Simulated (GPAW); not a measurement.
# Cost against accuracy in the optics of WS2 (Tungstenite), part 2 of 2

Aim: to see which settings the spectrum of WS2 (Tungstenite) depends on, and what each costs. The cell comes from an older database entry, whose edges can differ from later determinations, mostly by under a per cent.

GPAW 26.7.0; DFT, LDA, plane-wave PAW (GPAW data sets), scalar-relativistic, RPA, optical limit.

So far. Step 7 (Scissors of 1.6 eV): ε∞ goes from 10.3 to 7.85 and the main peak goes from 3.34 to 4.94 eV, at about the same cost with the bands' step included (this step alone took 1.8 min, against 1.8 min).

The database entry behind the starting cell differs from later determinations by our own check (an axis about 1.4 % long against later determinations), so it need not match the best structure at ambient conditions.

**8. Scissors of 2 eV**

The input, df.py:

```python
from gpaw.response.df import DielectricFunction

df = DielectricFunction('full.gpw', frequencies={'type': 'nonlinear', 'domega0': 0.03, 'omega2': 8},
                        ecut=50,
                        eta=0.15,
                        nbands=104,
                        eshift=2.0,
                        txt='df.txt')
for direction in ['x', 'z']:
    df.get_dielectric_function(xc='RPA', direction=direction, filename=f'df_{direction}.csv')
```

On the command line:

```console
OMP_NUM_THREADS=1 python df.py
```

Numbers of over 12 decimals in the logs are rounded to 6 here.

The log of the run:

```text
Using integrator: PointIntegrator
NonLinearFrequencyDescriptor(from 0.000 to 111.860 eV, 550 points)
Nonperiodic BCs:  [False False False]
Using integrator: PointIntegrator
NonLinearFrequencyDescriptor(from 0.000 to 111.860 eV, 550 points)
Nonperiodic BCs:  [False False False]

Calculating chi0 body with:
    Ground state adapter containing:
    Number of spins: 1
    Number of kpoints: 432
    Number of irreducible kpoints: 50
    Number of completely occupied states: 26
    Number of partially occupied states: 26

    Linear response parametrization:
    q_c: [0.0, 0.0, 0.0]
[...]
Calculating chi0 optical extensions with:
    Ground state adapter containing:
    Number of spins: 1
    Number of kpoints: 432
    Number of irreducible kpoints: 50
    Number of completely occupied states: 26
    Number of partially occupied states: 26

    Linear response parametrization:
    Number of frequency points: 550
    Planewave cutoff: 50.0
    Number of bands: 104
    Number of planewaves: 81
    Broadening (eta): 0.15
Integrating chi0 head and wings.

Symmetries of q_c:
    Direct symmetries (Uq -> q): 12
    Indirect symmetries (TUq -> q): 0
In total 12 allowed symmetries.

50 groups of equivalent kpoints. 88.425926% reduction.

Integral kind: spectral function wings
```

It took 1.8 min on 1 thread of Arm Neoverse V1, shared host; peak memory 0.44 GiB.

Read-outs, printed or worked out from the files:

* electronic dielectric constant ε∞, mean over x, y and z (by symmetry where fewer were run): 7.453
* main peak of Im epsilon, first axis: 5.337 eV

The runs together, line E ∥ x. Im ε, E ∥ x against photon energy; read off at these points:

```
photon energy (eV)  base run  scissors of 2 eV
               0.0         0                 0
               1.0     0.390            0.0690
               2.0      3.23             0.178
               3.0      15.5             0.488
               3.3      16.1             0.790
               4.0      12.6              3.32
               4.6      13.7              12.6
               5.0      11.5              15.7
               5.3      9.72              16.3
               6.0      9.22              12.7
               7.0      6.40              11.6
               8.0      4.12              9.27
               9.0      3.58              6.45
              10.0      3.44              4.14
              11.0      3.58              3.61
              12.0      2.64              3.45
              13.0      2.10              3.60
```

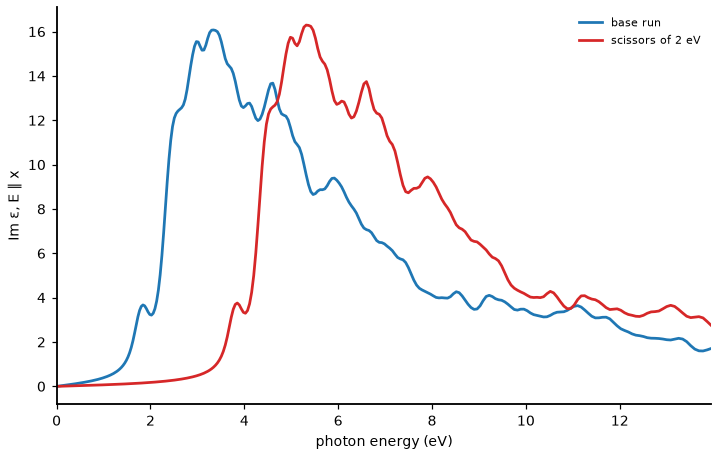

Im ε, E ∥ x, plotted against photon energy.

ε∞ goes from 10.3 to 7.45 and the main peak goes from 3.34 to 5.34 eV, at about the same cost with the bands' step included (this step alone took 1.8 min, against 1.8 min).

**9. The ladder**

Times include the step that made the bands; memory is that of the last step alone.

Times are for 1 thread of Arm Neoverse V1, shared host. The runs compared:

| no. | run | electronic dielectric constant ε∞, mean over x, y and z (by symmetry where fewer were run) | main peak of Im epsilon, first axis (eV) | time | memory (GiB) |
| --- | --- | --- | --- | --- | --- |
| 1 | dielectric function, RPA | 10.28 | 3.335 | 16 min | 0.44 |
| 2 | scissors of 0.4 eV | 9.494 | 3.737 | 16 min | 0.44 |
| 3 | scissors of 0.8 eV | 8.849 | 4.132 | 16 min | 0.44 |
| 4 | scissors of 1.2 eV | 8.310 | 4.533 | 16 min | 0.44 |
| 5 | scissors of 1.6 eV | 7.850 | 4.943 | 16 min | 0.44 |
| 6 | scissors of 2 eV | 7.453 | 5.337 | 16 min | 0.44 |

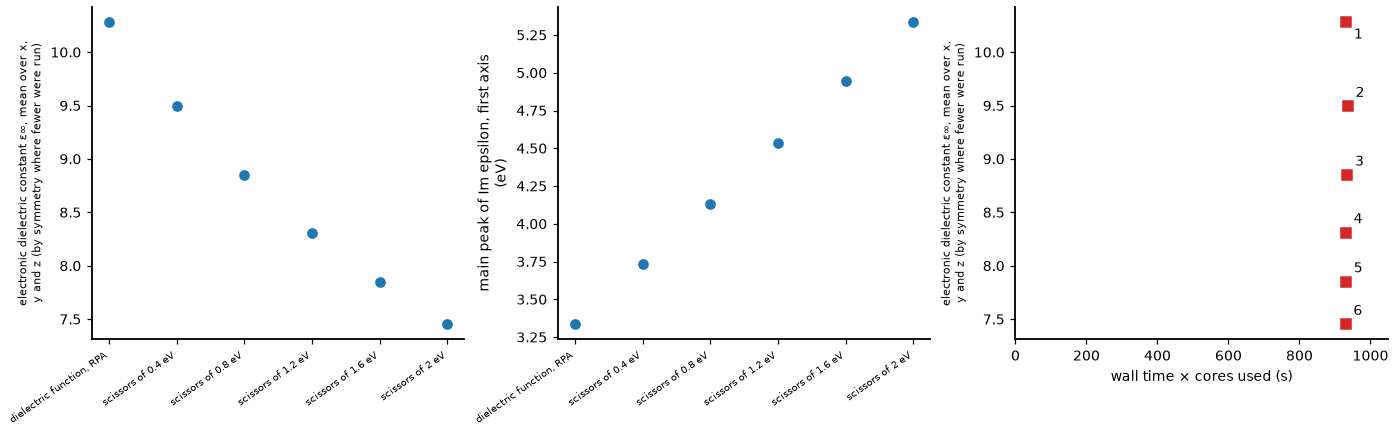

The series as plots; the last panel sets the first result against cost, with the runs numbered as in the table.

**10. What came out**

```json
{
 "electronic dielectric constant ε∞, mean over x, y and z (by symmetry where fewer were run) (RPA)": "10.3",
 "main peak of Im epsilon, first axis": "3.34 eV"
}
```

What this shows: ε∞ moves most in “scissors of 2 eV” (-28 %), “scissors of 1.6 eV” (-24 %) and “scissors of 1.2 eV” (-19 %). On the mesh the gap is 0.97 eV and the least direct gap 1.72 eV, so on this mesh the band edges lie at different points. Across the runs of step 9 the electronic dielectric constant ε∞, mean over x, y and z (by symmetry where fewer were run) runs from 7.45 (scissors of 2 eV) to 10.3 (dielectric function, RPA). Excitons and phonon-assisted transitions are missing; LDA gaps are as a rule too small, which pulls the onset down and ε∞ up. Spin-orbit coupling is left out although heavy atoms are present. The sum runs over mesh points, so small or evenly spaced maxima can still be ripples of the mesh. In this version of GPAW the matrix elements of the optical limit are incomplete, which can lower ε − 1 by up to a tenth where first-row anions or d states rule, and shift it by more in d metals.

[Machine, clock and banner lines and Python warnings are left out of the logs.]

[Logs are printed without paths, hosts, clocks, repeated set-up lines and the standing remarks that a program may print on its own settings, such as how far it seeks lower states.]

[Hosts, paths, dates, database ids (printed as entryN), source tags and the programs' standing remarks are cut or masked in the printed files.]
